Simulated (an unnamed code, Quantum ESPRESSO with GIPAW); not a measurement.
# From 11B NMR to local structure in NaBH4

A crystal of composition NaBH4 (one database entry, not always the ambient form) has the 11B spectrum and parameters below, calculated by GIPAW (PBEsol; quadrupolar values from a field gradient by the unnamed code; shifts against BF3.Et2O, scatter of the reference line 2 ppm; spans on the shift scale).

Simulated spectrum, 11B fast MAS, 16.4 T (224.1 MHz), central transition to second order, lines broadened by 0.5 ppm; rigid lattice, with dipolar and J couplings and satellite transitions left out: a single narrow line at -45.2 ppm.

```
line  δ_iso (ppm)  relative area  span (ppm)  skew  |C_Q| (MHz)   η_Q
   A        -45.2              1         2.4  0.41         0.10  0.86
```

What coordination and symmetry does each B site have?

A: η_Q above zero rules out an axis of order three or more.  The structure behind these values (space group Pnma; other structures could give like values):

```
line  surroundings  neighbours  bonds (Å)  site symmetry
   A           BH4           4      1.231              m
```

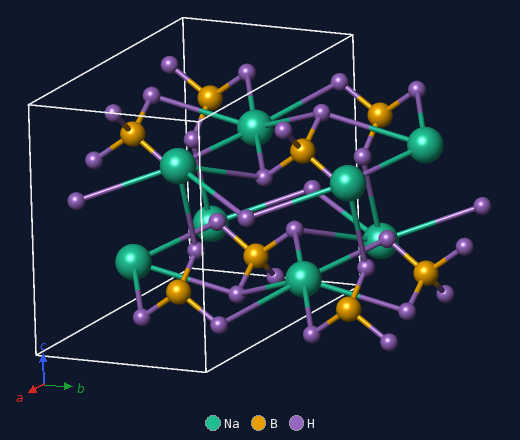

The structure (sodium teal, boron orange, hydrogen purple). 1×2×1 cells are drawn.

Wall times in the study that this comes from, which may hold more runs than are used here (PBEsol, NaBH4, 24 atoms, k-mesh 3×4×3), on shared hosts:

| program | run | cutoff | hardware | wall time |
| --- | --- | --- | --- | --- |
| unnamed code | SCF and fields at the nuclei | 420 eV | 8 threads of Arm Neoverse V2 | 3.6 s |

Each time is that of one step. Some steps read the files of earlier runs, which need not all be listed here.

[Banner, clock, file and message-heading lines were taken out of the pw.x and gipaw.x logs.]

[Logs are printed without paths, hosts, clocks, repeated set-up lines and the standing remarks that a program may print on its own settings, such as how far it seeks lower states.]

[Hosts, paths, dates, database ids (printed as entryN), source tags and the programs' standing remarks are cut or masked in the printed files.]

[This study's Quantum ESPRESSO runs used a patched development version (8.0dev).]
